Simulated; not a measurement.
# SrO (Fm-3m): phonons and vibrational spectra, part 3 of 3

Aim: the vibrations of SrO (Fm-3m), their spectra, and whether the structure is stable.

DFT LDA, scalar-relativistic, plane waves, PAW.

So far, highest frequency on the path or at a solved wavevector (cm⁻¹): step 5 (the dispersion) 472. The relaxed cell has a = 5.064 Å (conventional setting).

The database entry behind the starting cell differs from later determinations by our own check (about 0.5 % short), so it need not match the best structure at ambient conditions.

## Step 6: Finite displacements in a supercell

Finite displacements in a 2×2×2 supercell give force constants from forces alone. They are exact at the wavevectors that the supercell holds, where they check the linear-response result.

The input, input.yaml:

```yaml
crystal:
  lattice:
    - [0.0, 2.5321152066, 2.5321152066]
    - [2.5321152066, 0.0, 2.5321152066]
    - [2.5321152066, 2.5321152066, 0.0]
  atoms:
    - { symbol: Sr, position: [0.5, 0.5, 0.5] }
    - { symbol: O, position: [0.0, 0.0, 0.0] }
kpoints:
  mp_grid: { grid: [8, 8, 8] }
hamiltonian:
  xc: lda
scf:
  occupations: { method: fixed }
output:
  eigenvalues: true
phonons:
  method: fd
  supercell: [2, 2, 2]
  temperatures: { t_max: 1000, t_step: 50 }
  qpath:
    path:
      - [[0.0, 0.0, 0.0], [0.5, 0.0, 0.5], [0.625, 0.25, 0.625]]
      - [[0.375, 0.375, 0.75], [0.0, 0.0, 0.0], [0.5, 0.5, 0.5], [0.5, 0.25, 0.75], [0.5, 0.0, 0.5]]
    npoints: 10
  non_analytic_term:
    high_frequency_dielectric_tensor: [[3.8755, 0.0, 0.0], [0.0, 3.8755, 0.0], [0.0, 0.0, 3.8755]]
    born_effective_charges:
      - { species: Sr, tensor: [[2.4728, 0.0, 0.0], [0.0, 2.4728, 0.0], [0.0, 0.0, 2.4728]] }
      - { species: O, tensor: [[-2.4728, 0.0, 0.0], [0.0, -2.4728, 0.0], [0.0, 0.0, -2.4728]] }
    source: "zone-centre run at this cell"
```

Command:

```console
dft run input.yaml --threads 4 --pin off --max-ram 7168MiB --backend cpu --events-out ev --progress --plain --runs-dir out
```

Numbers of over 12 decimals in the logs are rounded to 6 here.

What it wrote:

```text
[...]
Crystal: 16 atoms, lattice volume = 259.759 Å³
Basis set: ecut = 420 eV, 5029 PW (Γ)
Bands: 80, of which v1, the nominal top of the filled ones, is band 64 counted from 1 (63 counted from 0)
Symmetry: 384 space group operations
k-points: 8 of 64
[...]
SCF iter   1: F=—  HF=-32022.631468 eV  |F-HF|=—  |Δ(HF+E_count)|=         —  Δρ=1.14e-7  dr2=1.81e-11  ethr=1.00e-12  ⟨swp⟩=3.0  Hψ=1597  notcnv=0
[...]
SCF iter   2: F=-32022.631468 eV  HF=-32022.631468 eV  |F-HF|=0.00e0  |Δ(HF+E_count)|=  1.46e-11  Δρ=5.73e-8  dr2=4.09e-12  ethr=1.00e-12  ⟨swp⟩=3.0  Hψ=1696  notcnv=0
SCF 1 converged in 2 iterations: F = -32022.631468 eV  dr2 = 4.09e-12
[...]
Symmetry: 8 space group operations
k-points: 13 of 64 (time reversal used)
[...]
SCF iter   8: F=-32022.631451 eV  HF=-32022.631451 eV  |F-HF|=7.28e-12  |Δ(HF+E_count)|=    0.00e0  Δρ=4.50e-8  dr2=4.43e-12  ethr=1.00e-12  ⟨swp⟩=6.0  Hψ=4627  notcnv=0
SCF 2 converged in 8 iterations: F = -32022.631451 eV  dr2 = 4.43e-12
[...]
SCF iter   8: F=-32022.631444 eV  HF=-32022.631444 eV  |F-HF|=0.00e0  |Δ(HF+E_count)|=  1.82e-11  Δρ=3.34e-8  dr2=2.27e-12  ethr=1.00e-12  ⟨swp⟩=5.1  Hψ=4709  notcnv=0
SCF 3 converged in 8 iterations: F = -32022.631444 eV  dr2 = 2.27e-12
[...]
SCF converged after 2 iterations
Free energy (F): -32022.631468 eV
[...]
Internal energy: -32022.631468 eV  (E = F + TS)
E sigma→0 (E₀):  -32022.631468 eV
Fermi energy:    8.034095 eV
[...]
--- Band table (eV; the first three rows and the last of 8) ---
  k-point 0: bands = [... 60 lower, 7.9947, 8.0341, 8.0341, 8.0341, 11.1570, 11.1570, 11.1570, 12.1774, ... 12 higher]
  k-point 1: bands = [... 60 lower, 7.8159, 7.8159, 7.8205, 7.8205, 11.6850, 11.6850, 11.6850, 12.9027, ... 12 higher]
  k-point 2: bands = [... 60 lower, 7.3938, 7.3938, 7.3938, 7.3938, 13.0162, 13.0162, 13.0162, 13.0162, ... 12 higher]
  k-point 7: bands = [... 60 lower, 7.7746, 7.7746, 7.7746, 7.7746, 13.0470, 13.0470, 13.0470, 13.0470, ... 12 higher]
--- Phonons: 2 displaced members + reference (amplitude 0.0025 Å, Σ member SCF iterations 16) ---
  symmetry images taken by strict's conditions (phonons.symmetry_images: auto; settled by no image being taken that strict refuses); asymmetry of the core-correction force 1.2e-14 eV/Å at the most on a site, 8.4e-14 eV/Å summed over every site of the supercell
  ASR residual: 5.787e-5 → 0.000e0 eV/Å²; symmetrization residual: 2.630e-5 eV/Å²
  largest component of a force at the reference: 1.5e-28 eV/Å
  ASR residual per site (eV/Å²): 5.79e-5 4.95e-5
  Γ frequencies (cm⁻¹): 0.00 0.00 0.00 215.59 215.59 215.59
[...]
```

Run time: 23 s. Hardware: 4 threads of Arm Neoverse N1, shared host; peak memory 0.75 GiB.

Numbers from this step:

```yaml
atoms_in_the_supercell: 16
sum_rule_residual_before_enforcement: 5.79e-5 eV/Å²
```

Interpolated from a 2×2×2 supercell, rough between the solved points, with the LO-TO term (at Γ the limit along the path; where Γ stands inside the path, tables give the limit on arrival). Phonon branches along the path, in cm⁻¹:

| point | branch 1 | branch 2 | branch 3 | branch 4 | branch 5 | branch 6 |
| --- | --- | --- | --- | --- | --- | --- |
| Γ | 0 | 0 | 0 | 216 | 216 | 472 |
| X | 126 | 126 | 198 | 242 | 242 | 311 |
| U | 122 | 171 | 186 | 254 | 306 | 310 |
| jump to K | 122 | 171 | 186 | 254 | 306 | 310 |
| Γ | 0 | 0 | 0 | 216 | 216 | 472 |
| L | 111 | 111 | 235 | 286 | 286 | 437 |
| W | 145 | 172 | 172 | 278 | 295 | 295 |
| X | 126 | 126 | 198 | 242 | 242 | 311 |

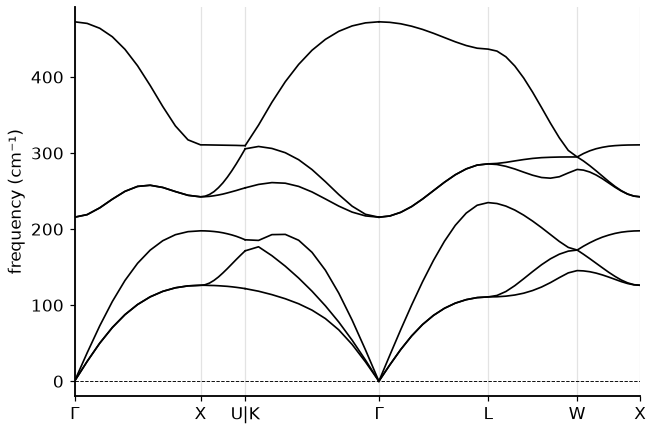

Phonon branches along the path.

The phonon density of states has structure finer than the step of the table below, so its rows give means over 50 cm⁻¹, whole bins alone (the curve runs from 2.5 to 472 cm⁻¹). Peaks (cm⁻¹: height): 112.5: 0.0453, 192.5: 0.0460, 262.5: 0.0630.

Tetrahedra on a 22×22×22 mesh, mean over bins of 5 cm-1. Interpolated from a 2×2×2 supercell, rough between the solved points. Table of phonon density of states by wavenumber; means over each step:

| wavenumber (cm⁻¹) | phonon density of states (1/cm⁻¹/cell) |
| --- | --- |
| 50 | 0.00171 |
| 100 | 0.0225 |
| 150 | 0.0193 |
| 200 | 0.0163 |
| 250 | 0.0263 |
| 300 | 0.0164 |
| 350 | 0.00568 |
| 400 | 0.00692 |

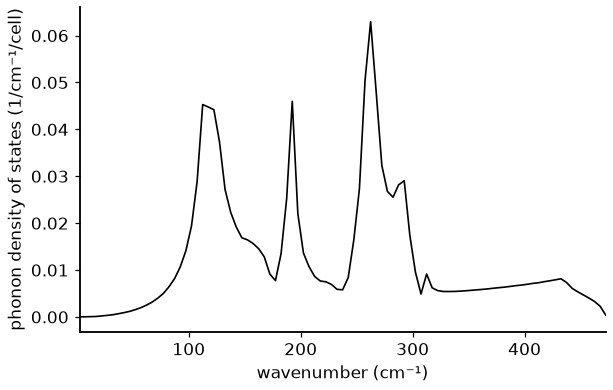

Phonon density of states, plotted against wavenumber.

At Γ the two methods differ by at most 0.0 cm⁻¹.

## Step 7: Summary of results

| Property | Result |
| --- | --- |
| space group after relaxation (within 0.01 Å) | Fm-3m |
| volume per atom | 16.2 Å³ |
| gap on the k-mesh | 3.12 eV |
| highest optical mode at the zone centre (no LO-TO term) | 216 cm⁻¹ |
| top of the zone-centre spectrum with the field | 472 cm⁻¹ |
| lowest optical zone-centre mode | 216 cm⁻¹ |
| mean high-frequency dielectric constant | 3.88 |
| mean static dielectric constant | 18.6 |
| largest Born charge (third of the trace) | 2.47 e |
| lowest mode on the q mesh (acoustic modes at Γ apart) | 84.5 cm⁻¹ |
| highest frequency on the path or at a solved wavevector | 472 cm⁻¹ |
| zero-point energy per atom | 42.1 meV |
| heat capacity at 300 K | 22.3 J/(mol atoms K) |
| vibrational entropy at 300 K | 26.9 J/(mol atoms K) |
| Debye temperature (second moment) | 460 K |
| imaginary modes on the 4×4×4 q mesh | none |

What this shows: The structure is a minimum as far as tested: no mode is imaginary at the 8 irreducible wavevectors of the 4×4×4 mesh, and the softest away from the acoustic zeros lies at 84 cm⁻¹. Without the field, the optical modes at Γ form one degenerate level at 216 cm⁻¹. The highest mode in this list at Γ, 215.6 cm⁻¹, is mostly motion of O (85 % of the kinetic energy). With the macroscopic field of the longitudinal modes the top of the zone-centre spectrum lies at 472 cm⁻¹, against 216 cm⁻¹ without it. Lattice motion raises the mean dielectric constant from 3.876 to 18.61. The strongest infrared line is at 216 cm⁻¹. Finite displacements and linear response differ by 0.0 cm⁻¹ in the highest zone-centre mode. These are harmonic frequencies at zero temperature: anharmonic shifts, linewidths and thermal expansion are left out.

[Logs are printed without paths, hosts, clocks, repeated set-up lines and the standing remarks that a program may print on its own settings, such as how far it seeks lower states.]

[Hosts, paths, dates, database ids (printed as entryN), source tags and the programs' standing remarks are cut or masked in the printed files.]
